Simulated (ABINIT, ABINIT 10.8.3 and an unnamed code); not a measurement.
## P2Ru (Pnnm): one GW calculation in two programs

At matched settings, how closely do two programs agree for P2Ru (Pnnm)?

Calculated with ABINIT 10.8.3 and the unnamed code; LDA and many-body steps on it, plane waves.

### 1. The starting structure

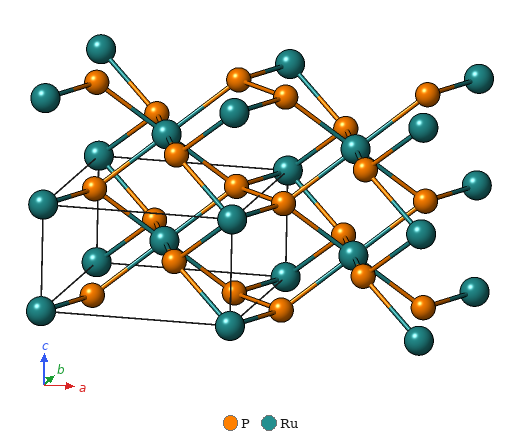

Start, viewed slightly off an axis; phosphorus orange, ruthenium teal. 2×1×2 cells are drawn. Some periodic images of atoms are drawn too.

Coordinates:

```cif
data_structure
_symmetry_space_group_name_H-M 'Pnnm'
_symmetry_Int_Tables_number 58
_cell_length_a 5.1169
_cell_length_b 5.8915
_cell_length_c 2.8709
_cell_angle_alpha 90.000
_cell_angle_beta 90.000
_cell_angle_gamma 90.000
_cell_volume 86.55
loop_
_atom_site_label
_atom_site_type_symbol
_atom_site_symmetry_multiplicity
_atom_site_Wyckoff_symbol
_atom_site_fract_x
_atom_site_fract_y
_atom_site_fract_z
_atom_site_occupancy
P1 P 4 g 0.16170 0.37270 0.00000 1
Ru1 Ru 2 a 0.00000 0.00000 0.00000 1
```

The cell and positions come from the Crystallography Open Database and are kept as given unless a step says otherwise.

### 2. Empty states on the mesh, 4×2×4 mesh, 447 bands

This step: ABINIT 10.8.3; DFT, LDA, plane waves, norm-conserving pseudopotentials.

The sums over transitions need many empty states on a uniform mesh; this step solves for them.

The input, run.abi:

```
acell 3*1.0 Angstrom
rprim 
  5.116900000000 0.000000000000 0.000000000000
  0.000000000000 5.891500000000 0.000000000000
  0.000000000000 0.000000000000 2.870900000000
ntypat 2
znucl 15 44
natom 6
typat 1 1 1 1 2 2
xred 
  0.161700000000 0.372700000000 0.000000000000
  0.838300000000 0.627300000000 0.000000000000
  0.661700000000 0.127300000000 0.500000000000
  0.338300000000 0.872700000000 0.500000000000
  0.000000000000 0.000000000000 0.000000000000
  0.500000000000 0.500000000000 0.500000000000
pp_dirpath "pseudos"
pseudos "P.upf, Ru.upf"
ecut 40
ngkpt 4 2 4
nshiftk 1
shiftk 0 0 0
kptopt 1
chksymbreak 0
iscf -2
irdden 1
istwfk *1
nband 447
nbdbuf 40
tolwfr 1e-09
nstep 60
prtvol 0
indata_prefix "in"
outdata_prefix "out"
tmpdata_prefix "tmp"
```

On the command line:

```bash
$ OMP_NUM_THREADS=1 mpirun -n 16 abinit run.abi > log
```

Numbers of over 12 decimals in the logs are rounded to 6 here.

What it wrote:

```text
.Version 10.8.3 of ABINIT. v10.8.2 released Aug 2026.

 Symmetries : space group Pn n m (# 58); Bravais oP (primitive ortho.)
[... echo of the input left out ...]
== DATASET  1 ==================================================================
-   mpi_nproc: 16, omp_nthreads: 1 (-1 if OMP is not activated)
-    --> not optimal distribution: autoparal keyword recommended in input file <--

--- !DatasetInfo
iteration_state: {dtset: 1, }
dimensions: {natom: 6, nkpt: 18, mband: 447, nsppol: 1, nspinor: 1, nspden: 1, mpw: 7104, }
cutoff_energies: {ecut:  40.0, pawecutdg:  -1.0, }
[...]
5.79848    5.80156    5.80304    5.80482    5.82078    5.82485    5.83085    5.83151
   5.84063    5.84535    5.85720    5.86755    5.87869    5.88330    5.88421    5.88658
   5.89022    5.92273    5.92417    5.92632    5.92934    5.94131    5.97159
 prteigrs : prtvol=0 or 1, do not print more k-points.

== END DATASET(S) ==============================================================
================================================================================

 -outvars: echo values of variables after computation  --------
            nband         447
             nkpt          18
          spgroup          58
 [... the other variables as echoed above ...]

 Calculation completed.
```

The job ended after 6.4 min (16 MPI ranks of Arm Neoverse V2, shared host; peak memory 2 GiB; 1.7 h of CPU time).

This step gave:

* gap: 0.4607 eV
* k of the valence top: 0, 0.5, 0.5
* k of the conduction bottom: 0, 0, 0.25
* least direct gap: 1.336 eV
* k points computed: 18
* lowest point of the top converged band, above the valence top: 138.2085 eV

On this mesh the gap is 0.461 eV.

The density comes from a self-consistent run that is not shown.

### 3. Screening, 4×2×4 mesh, 181 bands, screening to 176.9 eV

The RPA dielectric matrix is built and inverted for each q.

This step: RPA screening on LDA, plane waves, norm-conserving pseudopotentials.

Changes to run.abi since step 2:

```diff
@@ -24,10 +24,11 @@
 chksymbreak 0
-iscf -2
-irdden 1
 istwfk *1
-nband 447
-nbdbuf 40
-tolwfr 1e-09
-nstep 60
-prtvol 0
+occopt 1
+irdwfk 1
+optdriver 3
+nband 181
+ecuteps 6.5
+inclvkb 2
+awtr 1
+symchi 1
 indata_prefix "in"
```

What it wrote:

```text
.Version 10.8.3 of ABINIT. v10.8.2 released Aug 2026.

 Symmetries : space group Pn n m (# 58); Bravais oP (primitive ortho.)
[... echo of the input left out ...]
== DATASET  1 ==================================================================
-   mpi_nproc: 16, omp_nthreads: 1 (-1 if OMP is not activated)

--- !DatasetInfo
iteration_state: {dtset: 1, }
dimensions: {natom: 6, nkpt: 18, mband: 181, nsppol: 1, nspinor: 1, nspden: 1, mpw: 7104, }
cutoff_energies: {ecut:  40.0, pawecutdg:  -1.0, }
electrons: {nelect:   5.20000000E+01, charge:   0.00000000E+00, occopt:   1.00000000E+00, tsmear:   1.00000000E-02, }

 SCREENING: Calculation of the susceptibility and dielectric matrices

 Based on a program developped by R.W. Godby, V. Olevano, G. Onida, and L. Reining.
 Incorporated in ABINIT by V. Olevano, G.-M. Rignanese, and M. Torrent.
.Using double precision arithmetic ; gwpc =  8

[... cell and pseudopotentials left out ...]
--------------------------------------------------------------------------------

 ==== K-mesh for the wavefunctions ====
 Number of points in the irreducible wedge :    18
[... list of points left out ...]
 Together with  8 symmetry operations and time-reversal symmetry
 yields    32 points in the full Brillouin Zone.

 ==== Q-mesh for the screening function ====
 Number of points in the irreducible wedge :    18
[... list of points left out ...]
 Together with  8 symmetry operations and time-reversal symmetry
 yields    32 points in the full Brillouin Zone.

 setmesh: FFT mesh size selected  =    48x   54x   30
          total number of points  =        77760

 vcoul_init : cutoff-mode = AUXILIARY_FUNCTION
 q-points for optical limit:   1
     1)      0.000010    0.000020    0.000030

- screening: taking advantage of time-reversal symmetry
- Maximum band index for partially occupied states nbvw = 26
- Remaining bands to be divided among processors   nbcw = 155
- Number of bands treated by each node ~9

 Number of electrons calculated from density =   52.0000; Expected =   52.0000
 average of density, n =  0.089034
 r_s =    1.3893
 omega_plasma =   28.7828 [eV]

 calculating chi0 at frequencies [eV] :
  1    0.000000E+00    0.000000E+00
  2    0.000000E+00    2.878283E+01

--------------------------------------------------------------------------------
  q-point number  1        q = ( 0.000000, 0.000000, 0.000000) [r.l.u.]
--------------------------------------------------------------------------------
[... chi0 elements left out ...]
 For q-point:  0.000010 0.000020 0.000030
  dielectric constant =  14.6052
  dielectric constant without local fields =  15.4881

  Average fulfillment of the sum rule on Im[epsilon] for q-point    1 :     73.83  [%]
[... wings left out ...]
  q-point number  2        q = ( 0.250000, 0.000000, 0.000000) [r.l.u.]
--------------------------------------------------------------------------------
[... chi0 elements left out ...]
  Average fulfillment of the sum rule on Im[epsilon] for q-point    2 :     82.69  [%]

 [... 16 further q-points ...]
```

Run time: 3.8 min. Hardware: 16 MPI ranks; peak memory 15 GiB.

Numbers from this step:

| Item | Value |
| --- | --- |
| ε∞ with local fields, on this mesh, along the program's q direction | 14.61 |
| the same without local fields | 15.49 |
| plasma frequency | 28.78 eV |
| plane waves in the screening matrix | 449 |

Local fields lower ε∞ by 6 %. On a Γ-centred mesh this coarse the value itself is usually too large, while a short band sum pulls it down.

### 4. ABINIT, norm-conserving, Godby-Needs plasmon pole

The self-energy is evaluated for the states that the input lists, and the levels follow from it, in one-shot runs by the linearised quasiparticle equation.

This step: G0W0 on LDA, plane waves, norm-conserving pseudopotentials.

Changes to run.abi since step 3:

```diff
@@ -27,8 +27,19 @@
 irdwfk 1
-optdriver 3
+optdriver 4
 nband 181
+gwcalctyp 0
+ecutsigx 40
+symsigma 1
+nkptgw 3
+kptgw 
+  0.0000000000 0.5000000000 0.5000000000
+  0.0000000000 0.0000000000 0.2500000000
+  0.0000000000 0.0000000000 0.0000000000
+bdgw 
+  25 28
+  25 28
+  25 28
 ecuteps 6.5
-inclvkb 2
-awtr 1
-symchi 1
+irdscr 1
+ppmodel 1
 indata_prefix "in"
```

What it wrote:

```text
.Version 10.8.3 of ABINIT. v10.8.2 released Aug 2026.

 Symmetries : space group Pn n m (# 58); Bravais oP (primitive ortho.)
[... echo of the input left out ...]
== DATASET  1 ==================================================================
-   mpi_nproc: 16, omp_nthreads: 1 (-1 if OMP is not activated)

--- !DatasetInfo
iteration_state: {dtset: 1, }
dimensions: {natom: 6, nkpt: 18, mband: 181, nsppol: 1, nspinor: 1, nspden: 1, mpw: 7104, }
cutoff_energies: {ecut:  40.0, pawecutdg:  -1.0, }
electrons: {nelect:   5.20000000E+01, charge:   0.00000000E+00, occopt:   1.00000000E+00, tsmear:   1.00000000E-02, }

 SIGMA: Calculation of the GW corrections

 Based on a program developped by R.W. Godby, V. Olevano, G. Onida, and L. Reining.
 Incorporated in ABINIT by V. Olevano, G.-M. Rignanese, and M. Torrent.
.Using double precision arithmetic ; gwpc =  8

[... cell and pseudopotentials left out ...]
--------------------------------------------------------------------------------

 ==== K-mesh for the wavefunctions ====
 Number of points in the irreducible wedge :    18
[... list of points left out ...]
 Together with  8 symmetry operations and time-reversal symmetry
 yields    32 points in the full Brillouin Zone.

 ==== Q-mesh for screening function ====
 Number of points in the irreducible wedge :    18
[... list of points left out ...]
 Together with  8 symmetry operations and time-reversal symmetry
 yields    32 points in the full Brillouin Zone.

 vcoul_init : cutoff-mode = AUXILIARY_FUNCTION
 q-points for optical limit:   1
     1)      0.000010    0.000020    0.000030
 setmesh: FFT mesh size selected  =    60x   64x   32
          total number of points  =       122880

 Number of electrons calculated from density =   52.0000; Expected =   52.0000
 average of density, n =  0.089034
 r_s =    1.3893
 omega_plasma =   28.7828 [eV]

 === KS Band Gaps ===
  >>>> For spin  1
   Minimum direct gap =   1.3356 [eV], located at k-point      :   0.0000  0.5000  0.5000
   Fundamental gap    =   0.4606 [eV], Top of valence bands at :   0.0000  0.5000  0.5000
                                       Bottom of conduction at :   0.0000  0.0000  0.2500
 SIGMA fundamental parameters:
 PLASMON POLE MODEL  1
 number of plane-waves for SigmaX                 7043
 number of plane-waves for SigmaC and W            449
 number of plane-waves for wavefunctions          7043
 number of bands                                   181
 number of independent spin polarizations            1
 number of spinorial components                      1
 number of k-points in IBZ                          18
 number of q-points in IBZ                          18
 number of symmetry operations                       8
 number of k-points in BZ                           32
 number of q-points in BZ                           32
 number of frequencies for dSigma/dE                 9
 frequency step for dSigma/dE [eV]                0.25
 number of omega for Sigma on real axis              0
 max omega for Sigma on real axis  [eV]           0.00
 zcut for avoiding poles [eV]                     0.10

 EPSILON^-1 parameters (SCR file):
 dimension of the eps^-1 matrix on file            449
 dimension of the eps^-1 matrix used               449
 number of plane-waves for wavefunctions          7043
 number of bands                                   181
 number of q-points in IBZ                          18
 number of frequencies                               2
 number of real frequencies                          1
 number of imag frequencies                          1

 matrix elements of self-energy operator (all in [eV])

 Perturbative Calculation

--- !SelfEnergy_ee
iteration_state: {dtset: 1, }
kpoint     : [   0.000,    0.500,    0.500, ]
spin       : 1
KS_gap     :    1.336
QP_gap     :    2.464
Delta_QP_KS:    1.128
data: !SigmaeeData |
     Band     E0 <VxcDFT>   SigX SigC(E0)      Z dSigC/dE  Sig(E)    E-E0       E
       25  10.503 -13.249 -14.822   1.235   0.797  -0.255 -13.518  -0.269  10.234
       26  10.503 -13.249 -14.822   1.235   0.797  -0.255 -13.518  -0.269  10.234
       27  11.838 -19.937 -15.807  -3.016   0.772  -0.295 -19.078   0.860  12.698
       28  11.838 -19.937 -15.807  -3.016   0.772  -0.295 -19.078   0.860  12.698

--- !SelfEnergy_ee
iteration_state: {dtset: 1, }
kpoint     : [   0.000,    0.000,    0.250, ]
spin       : 1
KS_gap     :    1.342
QP_gap     :    2.030
Delta_QP_KS:    0.688
data: !SigmaeeData |
     Band     E0 <VxcDFT>   SigX SigC(E0)      Z dSigC/dE  Sig(E)    E-E0       E
       25   9.444 -16.029 -17.715   1.930   0.786  -0.272 -15.837   0.191   9.635
       26   9.621 -14.830 -16.920   2.035   0.786  -0.273 -14.873  -0.043   9.577
[...]
--- !SelfEnergy_ee
iteration_state: {dtset: 1, }
kpoint     : [   0.000,    0.000,    0.000, ]
spin       : 1
KS_gap     :    1.832
QP_gap     :    1.317
Delta_QP_KS:   -0.515
data: !SigmaeeData |
     Band     E0 <VxcDFT>   SigX SigC(E0)      Z dSigC/dE  Sig(E)    E-E0       E
[...]
26  10.237 -20.759 -24.117   4.073   0.765  -0.308 -20.212   0.547  10.784
       27  12.069 -12.396  -8.812  -3.544   0.792  -0.263 -12.365   0.032  12.100
       28  13.580 -12.538  -8.136  -4.343   0.785  -0.274 -12.492   0.046  13.626

== END DATASET(S) ==============================================================
================================================================================

 -outvars: echo values of variables after computation  --------
           etotal      0.0000000000E+00
            nband         181
             nkpt          18
          spgroup          58
 [... the other variables as echoed above ...]

 Calculation completed.
```

Run time: 28 s. Hardware: 16 MPI ranks; peak memory 9.4 GiB.

This step gave:

* G0W0 gap on the points computed: 0.8230 eV
* starting gap on the mesh: 0.4607 eV
* k of the valence top: 0, 0, 0
* k of the conduction bottom: 0, 0, 0.25
* Z at the valence top: 0.765
* Z at the conduction bottom: 0.778
* least direct G0W0 gap on the computed points: 1.316 eV

The gap on the mesh goes from 0.46 eV to 0.82 eV, a correction of +0.36 eV.

(Part 1 of 2 ends here.)

[Paths, hosts, dates, memory and timing lines, banners, echoed tables and standing remarks are left out of the program output.]

[Logs are printed without paths, hosts, clocks, repeated set-up lines and the standing remarks that a program may print on its own settings, such as how far it seeks lower states.]

[Runs of the session that timed out or met a known fault of the program may be left out.]

[Hosts, paths, dates, database ids (printed as entryN), source tags and the programs' standing remarks are cut or masked in the printed files.]

[G0W0 gaps are taken among the corrected bands and points alone; a level outside them can change the order at an edge.]

[Where the unnamed code stands beside ABINIT at settings called matched, ABINIT's density can come from a denser mesh and the files from another edition; pairs whose starting gaps differed by over 0.03 eV were left out, so agreement reads better than it is.]
